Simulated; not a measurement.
YbMg2Bi2: single-point calculation

- system: YbMg2Bi2 (P-3m1, 5 atoms in the cell)
- method: DFT, PBE, plane waves, PAW, no spin polarisation

The structure derives from an entry of the Crystallography Open Database. Figures and captions count atoms from 1; the log counts them from 0 in places.

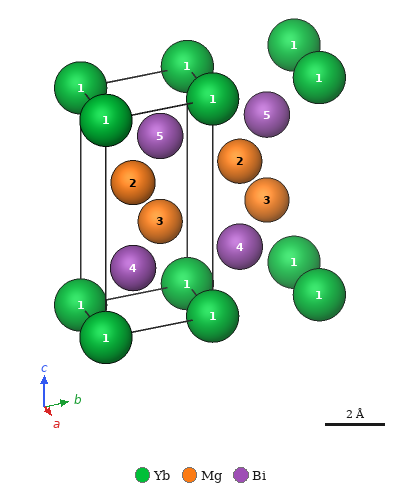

Fig. 1: The structure (spheres-only view of the cell of the calculation, repeated 1 × 2 × 1, seen slightly off an axis; atoms are numbered from 1 in the order of the input). An atom can appear more than once, as a periodic image.

### The input
```yaml
crystal:
  lattice:
    - [4.793862507474, -2.886746344866e-11, 0.0]
    - [-2.396931253712, 4.151606713737, 0.0]
    - [0.0, 0.0, 7.6446306212]
  atoms:
    - { symbol: Yb, position: [0.0, 0.0, 0.0] }
    - { symbol: Mg, position: [0.6666666666667, 0.3333333333333, 0.6305613224] }
    - { symbol: Mg, position: [0.3333333333333, 0.6666666666667, 0.3694386776] }
    - { symbol: Bi, position: [0.6666666666667, 0.3333333333333, 0.2372162239] }
    - { symbol: Bi, position: [0.3333333333333, 0.6666666666667, 0.7627837761] }
basis:
  ecutwfc: 420
  ecutrho_ratio: 4
kpoints:
  mp_grid: { grid: [8, 8, 4] }
hamiltonian:
  xc: pbe
scf:
  occupations: { method: gaussian, width: 0.05 }
  mixing: { algorithm: msr1, beta: 0.5 }
output:
  forces: true
  stress: true
  write_density: true
  write_potential: true
  elf: true
  volumetric_format: npy
```

Hardware: 4 threads of Arm Neoverse V2, 24 GiB of memory available, shared host.

Run as:
```bash
dft run input.yaml --threads 4 --pin off --max-ram 7168MiB --backend cpu --events-out ev --progress --plain --runs-dir out
```

### What the program printed
```
Engine: dft, aarch64-unknown-linux-gnu
Pseudopotentials: kind: paw
Pseudopotential: Yb, paw, valence charge 24, recommended cutoff 420 eV (normal), Yb.paw
Pseudopotential: Mg, paw, valence charge 10, recommended cutoff 420 eV (normal), Mg.paw
Pseudopotential: Bi, paw, valence charge 15, recommended cutoff 420 eV (normal), Bi.paw
Functional definition: PBE
  parameter kappa = 0.804
  parameter beta = 0.06672455060314922
  exchange = pbe_x(kappa = kappa, mu = beta*pi^2/3)
  correlation = pbe_c(beta = beta)
Crystal: 5 atoms, lattice volume = 152.145 Å³
Basis set: ecut = 420 eV, 2929 PW (Γ), exchange–correlation on 72×72×108 points (8 copies of the dense FFT grid, shifted against one another)
Bands: 45, of which v1, the nominal top of the filled ones, is band 37 counted from 1 (36 counted from 0)
Symmetry: 12 space group operations
Space group: P-3m1 (ITA 164), of the structure as read, at distance tolerance 5.3e-5 Å
k-points: 35 of 256
Non-local potential: Yb, projectors of the file, l = 0: 3, l = 1: 2, l = 2: 2, l = 3: 3
Non-local potential: Mg, projectors of the file, l = 0: 3, l = 1: 2, l = 2: 1
Non-local potential: Bi, projectors of the file, l = 0: 2, l = 1: 2, l = 2: 2, l = 3: 2
PAW form: soft (Blöchl's): semilocal exchange-correlation on the pseudo side does not see the compensation charge
PAW one-centre angular grid: Yb, 590 points (default); XC on 64 Gauss nodes
PAW one-centre angular grid: Mg, 110 points (default); XC on 64 Gauss nodes
PAW one-centre angular grid: Bi, 590 points (default); XC on 64 Gauss nodes
Initial density: superposition of atomic densities (neutral atoms: chi_scale 0, normalization atom), corrected by the library's trained network
Initial wavefunctions: pseudopotential atomic-orbital guess
Functional: x = pbe(κ = 0.804, μ = 0.2195149727645171), c = pbe(β = 0.06672455060314922)
SCF iter   1: F=—  HF=-42438.241213 eV  |F-HF|=—  |Δ(HF+E_count)|=         —  Δρ=8.64e-3  dr2=1.30e-1  ethr=1.77e-3  ⟨swp⟩=8.2  Hψ=7243  notcnv=0  defer=1
preconditioner: auto → Resta (q_TF=auto, 2.419 Å⁻¹)  ε∞=10.7  [insulator: Δε(μ)=0.105 eV  Ē_g=5.306 eV  σ=0.050 eV  W_gap=0.86  n_scr=34 (ndim 8)  ℏωp=16.5 eV  f_vac=0.036  D(μ)=0.09/eV (n_scr^D=0)  ε∞_Penn≈10.7]
SCF iter   2: F=—  HF=-42438.330251 eV  |F-HF|=—  |Δ(HF+E_count)|=   8.90e-2  Δρ=3.24e-2  dr2=1.55e0  ethr=1.75e-4  ⟨swp⟩=3.5  Hψ=3650  notcnv=0  defer=77
preconditioner: auto → LDOS  [metal: Δε(μ)=0.015 eV  Ē_g=4.976 eV  σ=0.050 eV  W_gap=0.17  n_scr=34 (ndim 8)  ℏωp=16.5 eV  f_vac=0.035  D(μ)=9.12/eV (n_scr^D=98)  β=0.5 kept]
SCF iter   3: F=—  HF=-42438.227550 eV  |F-HF|=—  |Δ(HF+E_count)|=   1.03e-1  Δρ=7.60e-3  dr2=8.74e-2  ethr=1.75e-4  ⟨swp⟩=3.2  Hψ=3215  notcnv=0  defer=76
SCF iter   4: F=—  HF=-42438.214800 eV  |F-HF|=—  |Δ(HF+E_count)|=   1.28e-2  Δρ=3.90e-3  dr2=2.75e-2  ethr=1.18e-4  ⟨swp⟩=2.0  Hψ=2644  notcnv=0  defer=76
SCF iter   5: F=—  HF=-42438.212358 eV  |F-HF|=—  |Δ(HF+E_count)|=   2.44e-3  Δρ=2.33e-3  dr2=9.77e-3  ethr=3.72e-5  ⟨swp⟩=1.5  Hψ=1536  notcnv=0  defer=76
SCF iter   6: F=—  HF=-42438.211661 eV  |F-HF|=—  |Δ(HF+E_count)|=   6.97e-4  Δρ=1.52e-3  dr2=4.84e-3  ethr=1.32e-5  ⟨swp⟩=2.1  Hψ=2592  notcnv=0  defer=76
SCF iter   7: F=—  HF=-42438.211147 eV  |F-HF|=—  |Δ(HF+E_count)|=   5.14e-4  Δρ=4.36e-4  dr2=3.90e-4  ethr=6.54e-6  ⟨swp⟩=1.5  Hψ=1551  notcnv=0  defer=76
SCF iter   8: F=—  HF=-42438.211121 eV  |F-HF|=—  |Δ(HF+E_count)|=   2.57e-5  Δρ=1.09e-4  dr2=2.45e-5  ethr=5.27e-7  ⟨swp⟩=2.0  Hψ=2313  notcnv=0  defer=76
SCF iter   9: F=—  HF=-42438.211133 eV  |F-HF|=—  |Δ(HF+E_count)|=   1.23e-5  Δρ=1.36e-5  dr2=4.08e-7  ethr=3.31e-8  ⟨swp⟩=2.3  Hψ=2646  notcnv=0  defer=76
SCF iter  10: F=—  HF=-42438.211133 eV  |F-HF|=—  |Δ(HF+E_count)|=   1.58e-7  Δρ=5.29e-6  dr2=2.97e-8  ethr=1.35e-10  ⟨swp⟩=18.5  Hψ=17845  notcnv=0
SCF iter  11: F=-42438.211133 eV  HF=-42438.211133 eV  |F-HF|=2.35e-8  |Δ(HF+E_count)|=   2.90e-8  Δρ=3.41e-6  dr2=2.56e-8  ethr=4.01e-11  ⟨swp⟩=10.7  Hψ=12321  notcnv=0
SCF 1 converged in 11 iterations: F = -42438.211133 eV  dr2 = 2.56e-8
  greatest PAW one-centre occupation: 1.000 electrons in one spin orbital (limit 2), on the Mg atom at site 2 (counted from 0), in its partial waves of l = 0
```

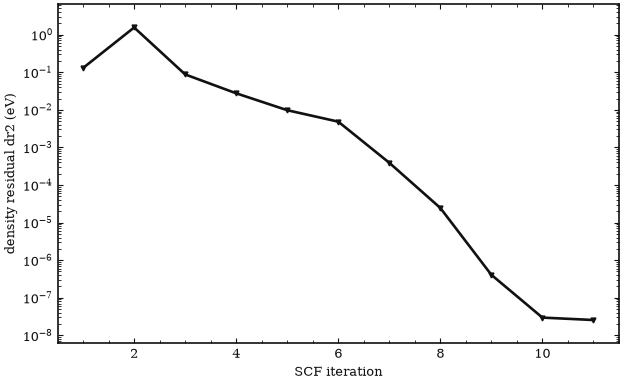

Fig. 2: Convergence of the self-consistent field: density residual dr2 against the SCF iteration. The residual comes down, with one marked jump up, by a factor of about 10, at step 2.

```
SCF converged after 11 iterations
Free energy (F): -42438.211133 eV
Harris-Foulkes:  -42438.211133 eV  (|F-HF|=2.35e-8)
Internal energy: -42438.210080 eV  (E = F + TS)
E sigma→0 (E₀):  -42438.210606 eV
Entropy (-TS):   -0.001054 eV (-0.211 meV/atom)
Fermi energy:    9.064867 eV
--- Per-component energies (eV) ---
  E_band       = -941.025361
  E_kinetic    = 1110.790367
  E_local      = -13446.993545  (includes V_loc(G=0)·N_el)
  E_nonlocal   = 1864.261418
  E_hartree    = 5307.874112
  E_xc         = -521.128247
  E_vxc        = -563.781756  (∫ρ·V_xc dr)
  E_paw        = -29271.893841  (= ΣΔE_a)
  E_vpaw       = -521.032818  (= ΣTr[D̂ρ^β])
  E_aug_tail   = -0.000885  (compensation charges beyond the density's cutoff)
  E_ewald      = -7481.119459
  E_smearing   = -0.001054  (= −TS)
  E_closure    = -0.000000  (closes the sum)
  Σ components = -42438.211133   (vs F -42438.211133, Δ=0.00e0)
--- Forces (eV/Å), atoms counted from 1 ---
  atom   1  Yb    -0.00000000     0.00000000     0.00000000
  atom   2  Mg    -0.00000000     0.00000000    -0.00273242
  atom   3  Mg     0.00000000    -0.00000000     0.00273242
  atom   4  Bi    -0.00000000     0.00000000    -0.00066989
  atom   5  Bi     0.00000000    -0.00000000     0.00066989
  max |Σ_I F_I| component: 9.25e-18 eV/Å
--- Stress (GPa, compression-positive) ---
       -0.000648      -0.000000       0.000000
       -0.000000      -0.000648      -0.000000
        0.000000      -0.000000      -0.013281
  P = ⅓ Tr σ = -0.0049 GPa (-0.049 kbar)
--- Band table (eV; the first three rows and the last of 35) ---
  k-point 0: bands = ["-67.8556", "-67.8551", "-42.5981", "-34.6125", "-34.6125", "-34.6095", "-34.6095", "-34.6074", "-34.6042", "-15.0759", "-15.0689", "-15.0689", "-13.5068", "-13.5068", "-13.4869", "-13.4869", "-13.4865", "-13.4832", "-13.4706", "-13.4706", "-13.4654", "-13.4654", "-2.5663", "-1.8194", "4.1567", "7.1796", "7.1796", "8.2035", "8.2035", "8.2708", "8.7790", "8.8314", "8.8699", "8.8699", "8.8845", "9.0832", "9.0832", "9.1373", "9.4223", "10.8204", "11.0379", "11.0379", "11.6922", "11.6922", "12.1541"]
  k-point 1: bands = ["-67.8556", "-67.8551", "-42.5981", "-34.6125", "-34.6125", "-34.6095", "-34.6095", "-34.6074", "-34.6042", "-15.0759", "-15.0690", "-15.0690", "-13.5059", "-13.5059", "-13.4876", "-13.4876", "-13.4863", "-13.4833", "-13.4706", "-13.4706", "-13.4655", "-13.4655", "-2.4752", "-1.9488", "4.5260", "7.0329", "7.2817", "7.2817", "8.0456", "8.0456", "8.7985", "8.8709", "8.8709", "8.8845", "8.8849", "9.0198", "9.0198", "9.3806", "9.9526", "10.9393", "10.9393", "11.4365", "11.8965", "11.8965", "12.7095"]
  k-point 2: bands = ["-67.8556", "-67.8551", "-42.5981", "-34.6125", "-34.6125", "-34.6095", "-34.6095", "-34.6074", "-34.6042", "-15.0759", "-15.0690", "-15.0690", "-13.5050", "-13.5050", "-13.4884", "-13.4884", "-13.4861", "-13.4835", "-13.4706", "-13.4706", "-13.4657", "-13.4657", "-2.2691", "-2.1918", "5.2822", "5.8812", "7.4566", "7.4566", "7.8110", "7.8110", "8.8289", "8.8717", "8.8717", "8.8845", "8.8949", "8.9765", "8.9765", "9.3793", "10.1846", "10.8289", "10.8289", "12.3530", "12.3983", "12.3983", "12.8782"]
  k-point 34: bands = ["-67.8554", "-67.8553", "-42.5978", "-34.6130", "-34.6120", "-34.6116", "-34.6091", "-34.6052", "-34.6049", "-15.0798", "-15.0774", "-15.0756", "-13.5050", "-13.5009", "-13.4951", "-13.4892", "-13.4832", "-13.4826", "-13.4686", "-13.4661", "-13.4647", "-13.4646", "-1.7927", "-1.7487", "4.5516", "4.6671", "5.7001", "5.8762", "7.1518", "7.3323", "8.8530", "8.8576", "8.8618", "8.8635", "8.8818", "8.8857", "8.8926", "10.1403", "10.2893", "11.4946", "11.6804", "11.8507", "12.3760", "12.5478", "13.3663"]
```

### File rho_z.tsv
```
# z_ang	rho[e/angstrom^3]
# format = dft-planar-average/11
# lattice	4.793862507	-0.000000000	0.000000000
# lattice	-2.396931254	4.151606714	0.000000000
# lattice	0.000000000	0.000000000	7.644630621
# sites	5
# site	70	0.000000000	0.000000000	0.000000000
# site	12	2.396931254	1.383868905	4.820408394
# site	12	0.000000000	2.767737809	2.824222227
# site	83	2.396931254	1.383868905	1.813430409
# site	83	0.000000000	2.767737809	5.831200212
0.000000	1.361677e0
0.141567	1.239720e0
0.283134	9.437859e-1
0.424702	6.214331e-1
0.566269	3.827357e-1
0.707836	2.531272e-1
0.849403	2.054265e-1
0.990971	2.122704e-1
1.132538	2.669773e-1
1.274105	3.581834e-1
1.415672	4.620113e-1
1.557240	5.547861e-1
1.698807	6.170805e-1
1.840374	6.347491e-1
1.981941	6.038379e-1
2.123509	5.366504e-1
2.265076	4.698344e-1
2.406643	4.681748e-1
2.548210	5.709651e-1
2.689777	7.171163e-1
2.831345	7.662974e-1
2.972912	6.419921e-1
3.114479	4.152739e-1
3.256046	2.172512e-1
3.397614	1.128191e-1
3.539181	7.768279e-2
3.680748	6.821203e-2
3.822315	6.591680e-2
3.963883	6.821203e-2
4.105450	7.768279e-2
4.247017	1.128191e-1
4.388584	2.172512e-1
4.530151	4.152739e-1
4.671719	6.419921e-1
4.813286	7.662974e-1
4.954853	7.171163e-1
5.096420	5.709651e-1
5.237988	4.681748e-1
5.379555	4.698344e-1
5.521122	5.366504e-1
5.662689	6.038379e-1
5.804257	6.347491e-1
5.945824	6.170805e-1
6.087391	5.547861e-1
6.228958	4.620113e-1
6.370526	3.581834e-1
6.512093	2.669773e-1
6.653660	2.122704e-1
6.795227	2.054265e-1
6.936794	2.531272e-1
7.078362	3.827357e-1
7.219929	6.214331e-1
7.361496	9.437859e-1
7.503063	1.239720e0
```

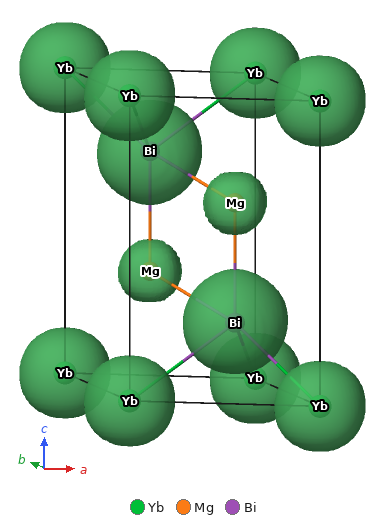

Fig. 3: Isosurface of the valence charge density (pseudo) at 0.3 e/Å³ (green), seen slightly off an axis. Sticks mark near contacts. The outline is the cell set on symmetry axes. At this value the density breaks into separate islands; it holds about 85 % of the electrons treated as valence (semicore included). It is pinched off along the Mg–Bi (2.95 Å), Yb–Bi (3.31 Å) and Mg–Bi (3.01 Å) contacts. On the grid the lowest density along these lines, outside the cores, is 0.15 e/Å³ (Mg–Bi, 2.95 Å), 0.14 e/Å³ (Yb–Bi, 3.31 Å) and 0.15 e/Å³ (Mg–Bi, 3.01 Å). Core electrons are frozen (PAW), so the fields are smoothed inside the atomic spheres.

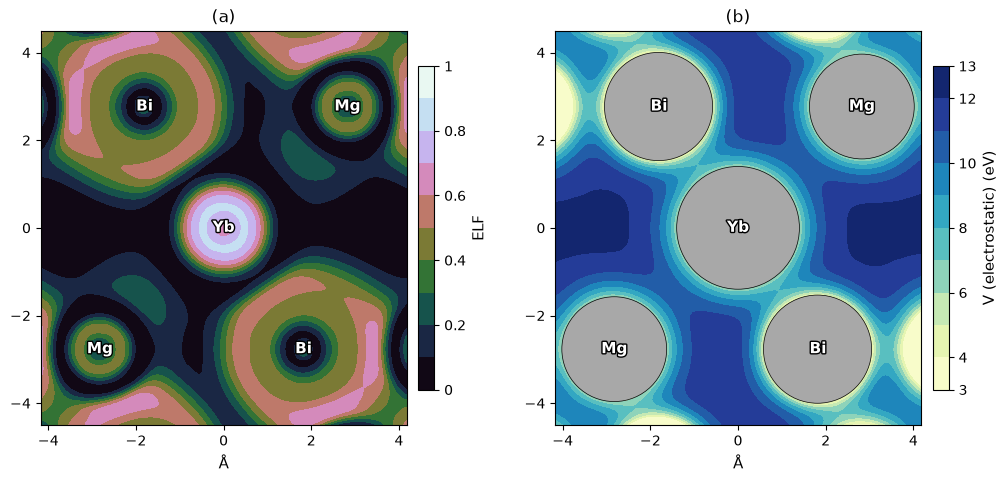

Fig. 4: (a) electron localisation function; (b) electrostatic potential energy of an electron on the (110) plane of the conventional cell. Grey discs, where drawn, cover atomic cores. Atoms in the plane: Yb, Mg and Bi. Yb–Bi (3.31 Å): the ELF peaks at about 0.55 in the valence shell of Bi, 1.4 Å from its nucleus, and drops to about 0.10 between the two atoms, which marks ionic bonding with no shared pair. The strong features right at Yb lie inside the PAW spheres (semicore, d or f shells) and say nothing about bonding. Outside the cores the potential energy rises away from the atoms and is highest about 2.8 Å from the nearest atoms; outside the discs it spans about 9 eV, and its zero is arbitrary.

### Summary

```tsv
quantity	value
outcome	converged
space group (tolerance 0.01 Å)	P-3m1 (164)
electrons treated	74
free energy	−42438.2111 eV
Fermi energy	9.065 eV
pressure	0.00 GPa
largest force (length of the vector)	0.003 eV/Å
wall time	6.8 s (CPU time 26 s)
peak memory	0.6 GiB
```

### Remarks

Settings chosen away from the usual ones: scf.mixing.algorithm = "msr1", scf.mixing.beta = 0.5. Spin–orbit coupling is left out, which matters for Bi.
